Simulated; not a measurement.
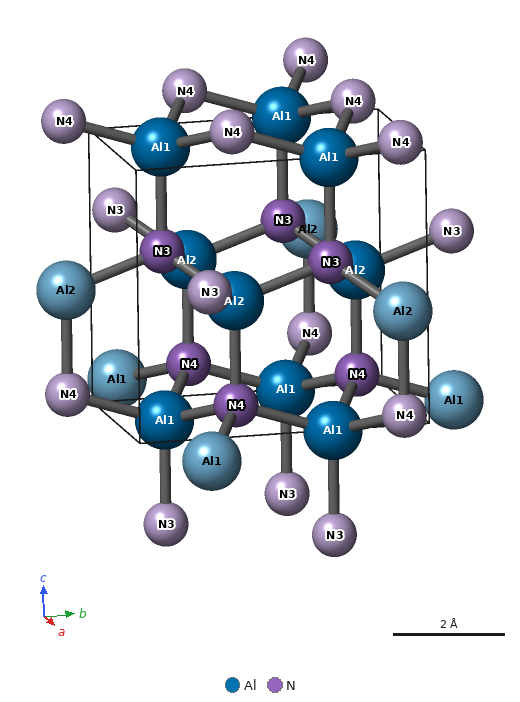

*The input geometry (ball-and-stick view of the cell 2 times as large as that of the calculation, set on its symmetry axes, seen slightly off an axis; neighbours outside the cell are drawn fainter; atoms are numbered from 1 in the order of the input).*

Near neighbours in the crystal (not all of them lie inside the picture): Al has 4 N at 1.88 to 1.93 Å; N has 4 Al at 1.88 to 1.93 Å.

Single-point calculation of AlN (charge +6)

The run: single-point calculation of AlN (Cc, 4 atoms in the cell, total charge +6). Method and program: DFT, PBE, plane waves, PAW, no spin polarisation.

The structure derives from an entry of the Crystallography Open Database. Some settings of this run were made unusual or wrong on purpose. Figures and captions count atoms from 1; the log counts them from 0 in places.

The input:
```yaml
crystal:
  lattice:
    - [3.1302395629, 0.0, 0.0821687885]
    - [-1.5651197815, 2.7108669814, -0.0410843943]
    - [0.1317219659, 0.0, 5.0179796548]
  atoms:
    - { symbol: Al, position: [0.3333333333, 0.6666666667, 0.0017287175] }
    - { symbol: Al, position: [0.6666666667, 0.3333333333, 0.5017287175] }
    - { symbol: "N", position: [0.3333333333, 0.6666666667, 0.3832712825] }
    - { symbol: "N", position: [0.6666666667, 0.3333333333, 0.8832712825] }
basis:
  ecutwfc: 420
kpoints:
  mp_grid: { grid: [12, 12, 6] }
hamiltonian:
  xc: pbe
scf:
  occupations: { method: gaussian, width: 0.05 }
  max_iter: 100
output:
  forces: true
  eigenvalues: true
  stress: true
total_charge: 6
```

Run on 1 thread of Arm Neoverse V1, 24 GiB of memory available, shared host.

Command:
```bash
dft run input.yaml --threads 1 --pin off --max-ram 2560MiB --backend cpu --events-out ev --progress --plain --runs-dir out
```

Output:
```
Engine: dft, aarch64-unknown-linux-gnu
Pseudopotentials: kind: paw
Pseudopotential: Al, paw, valence charge 3, recommended cutoff 420 eV (normal), Al.paw
Pseudopotential: N, paw, valence charge 5, recommended cutoff 420 eV (normal), N.paw
Functional definition: PBE
  parameter kappa = 0.804
  parameter beta = 0.06672455060314922
  exchange = pbe_x(kappa = kappa, mu = beta*pi^2/3)
  correlation = pbe_c(beta = beta)
Crystal: 4 atoms, lattice volume = 42.552 Å³
Basis set: ecut = 420 eV, 825 PW (Γ), exchange–correlation on 48×48×72 points (8 copies of the dense FFT grid, shifted against one another)
Bands: 9, of which v1, the nominal top of the filled ones, is band 5 counted from 1 (4 counted from 0)
Symmetry: 2 space group operations
Space group: Cc (ITA 9), of the structure as read, at distance tolerance 3.5e-5 Å
k-points: 242 of 864 (time reversal used)
Non-local potential: Al, projectors of the file, l = 0: 2, l = 1: 2, l = 2: 1
Non-local potential: N, projectors of the file, l = 0: 2, l = 1: 2, l = 2: 1
PAW form: soft (Blöchl's): semilocal exchange-correlation on the pseudo side does not see the compensation charge
PAW one-centre angular grid: Al, 110 points (default); XC on 64 Gauss nodes
PAW one-centre angular grid: N, 110 points (default); XC on 64 Gauss nodes
Initial density: superposition of atomic densities (neutral atoms scaled as one to the charged cell's electrons: chi_scale 0, normalization atom), corrected by the library's trained network
Initial wavefunctions: pseudopotential atomic-orbital guess
Functional: x = pbe(κ = 0.804, μ = 0.2195149727645171), c = pbe(β = 0.06672455060314922)
SCF iter   1: F=—  HF=-1882.336253 eV  |F-HF|=—  |Δ(HF+E_count)|=         —  Δρ=2.40e-1  dr2=2.03e1  ethr=1.77e-3  ⟨swp⟩=6.6  Hψ=16381  notcnv=0
preconditioner: auto → none  [metal: Δε(μ)=0.001 eV  Ē_g=8.924 eV  σ=0.050 eV  W_gap=0.01  n_scr=2 (ndim 8)  ℏωp=18.0 eV  f_vac=0.000  D(μ)=9.95/eV (n_scr^D=194)  sad-step TF]
SCF iter   2: F=—  HF=-1876.437502 eV  |F-HF|=—  |Δ(HF+E_count)|=    5.90e0  Δρ=9.75e-2  dr2=4.14e0  ethr=1.77e-3  ⟨swp⟩=3.0  Hψ=7111  notcnv=0  defer=11
SCF iter   3: F=—  HF=-1875.271688 eV  |F-HF|=—  |Δ(HF+E_count)|=    1.17e0  Δρ=1.56e-2  dr2=4.29e-2  ethr=1.77e-3  ⟨swp⟩=3.9  Hψ=6365  notcnv=0  defer=12
SCF iter   4: F=—  HF=-1875.290039 eV  |F-HF|=—  |Δ(HF+E_count)|=   1.84e-2  Δρ=6.32e-3  dr2=7.85e-3  ethr=4.29e-4  ⟨swp⟩=3.2  Hψ=5477  notcnv=0  defer=13
SCF iter   5: F=—  HF=-1875.289324 eV  |F-HF|=—  |Δ(HF+E_count)|=   7.14e-4  Δρ=1.15e-3  dr2=5.32e-4  ethr=7.85e-5  ⟨swp⟩=2.0  Hψ=2442  notcnv=0  defer=13
SCF iter   6: F=—  HF=-1875.289256 eV  |F-HF|=—  |Δ(HF+E_count)|=   6.88e-5  Δρ=1.02e-4  dr2=2.20e-6  ethr=5.32e-6  ⟨swp⟩=2.6  Hψ=3271  notcnv=0  defer=13
SCF iter   7: F=—  HF=-1875.289468 eV  |F-HF|=—  |Δ(HF+E_count)|=   2.12e-4  Δρ=5.03e-5  dr2=4.35e-7  ethr=1.00e-9  ⟨swp⟩=8.2  Hψ=15200  notcnv=0
SCF iter   8: F=-1875.289468 eV  HF=-1875.289468 eV  |F-HF|=1.31e-8  |Δ(HF+E_count)|=   1.81e-8  Δρ=1.02e-5  dr2=2.72e-8  ethr=1.00e-9  ⟨swp⟩=5.0  Hψ=9320  notcnv=0
SCF 1 converged in 8 iterations: F = -1875.289468 eV  dr2 = 2.72e-8
  greatest PAW one-centre occupation: 0.846 electrons in one spin orbital (limit 2), on the N atom at site 3 (counted from 0), in its partial waves of l = 0
```

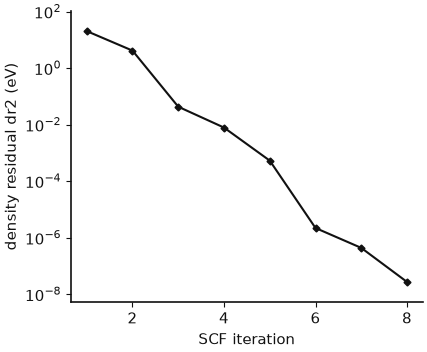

*Convergence of the self-consistent field: density residual dr2 against the SCF iteration.*

The residual falls at every step.

```
SCF converged after 8 iterations
Free energy (F): -1875.289468 eV
Harris-Foulkes:  -1875.289468 eV  (|F-HF|=1.31e-8)
Internal energy: -1875.282809 eV  (E = F + TS)
E sigma→0 (E₀):  -1875.286138 eV
Entropy (-TS):   -0.006659 eV (-1.665 meV/atom)
Fermi energy:    2.097047 eV
--- Per-component energies (eV) ---
  E_band       = -30.594095
  E_kinetic    = 215.228917
  E_local      = -387.955071  (includes V_loc(G=0)·N_el)
  E_nonlocal   = 99.153386
  E_hartree    = 105.059728
  E_xc         = -140.615966
  E_vxc        = -133.708641  (∫ρ·V_xc dr)
  E_paw        = -1177.924672  (= ΣΔE_a)
  E_vpaw       = -33.429586  (= ΣTr[D̂ρ^β])
  E_aug_tail   = 0.000129  (compensation charges beyond the density's cutoff)
  E_ewald      = -588.229258
  E_smearing   = -0.006659  (= −TS)
  E_closure    = -0.000000  (closes the sum)
  E_deformation_potential = 101.171938  (in the stress; not in F)
  Σ components = -1875.289468   (vs F -1875.289468, Δ=0.00e0)
--- Forces (eV/Å), atoms counted from 1 ---
  atom   1  Al    -0.72817403     0.04105185    -0.08165235
  atom   2  Al    -0.72817403    -0.04105185    -0.08165235
  atom   3  N      0.72818696     0.01268216     0.08157017
  atom   4  N      0.72818696    -0.01268216     0.08157017
  max |Σ_I F_I| component: 1.64e-4 eV/Å
--- Stress (GPa, compression-positive) ---
      167.523700       0.000000       2.163373
        0.000000     167.484195      -0.000000
        2.163379      -0.000000     163.959903
  P = ⅓ Tr σ = 166.3226 GPa (1663.226 kbar)
--- Band table (eV; the first three rows and the last of 242) ---
  k-point 0: bands = ["-10.4627", "-9.3707", "0.1410", "2.6612", "2.6639", "2.9900", "3.0239", "3.1741", "11.9591"]
  k-point 1: bands = ["-10.3995", "-9.4566", "0.3265", "2.6811", "2.6836", "2.8763", "3.0022", "3.0327", "12.2081"]
  k-point 2: bands = ["-10.2209", "-9.6796", "0.8361", "2.3037", "2.7340", "2.7348", "2.9471", "2.9489", "12.8504"]
  k-point 241: bands = ["-9.4879", "-9.0972", "0.8986", "0.9220", "1.6674", "1.7074", "2.2656", "2.7120", "15.4242"]
```

Outcome:

```tsv
quantity	value
outcome	converged
space group (tolerance 0.01 Å)	Cc (9)
electrons treated	10
free energy	−1875.2895 eV
Fermi energy	2.097 eV
gap on the k-point mesh	none (metallic)
pressure	166.32 GPa
largest force (length of the vector)	0.734 eV/Å
wall time	20 s
peak memory	0.4 GiB
```

What went wrong:

A setting was made wrong on purpose: a charge that the system can't hold (`total_charge`). The cell cannot bind or give up so many electrons; the background charge dominates. The program still converged, but the numbers can't be taken as results for the intended system.
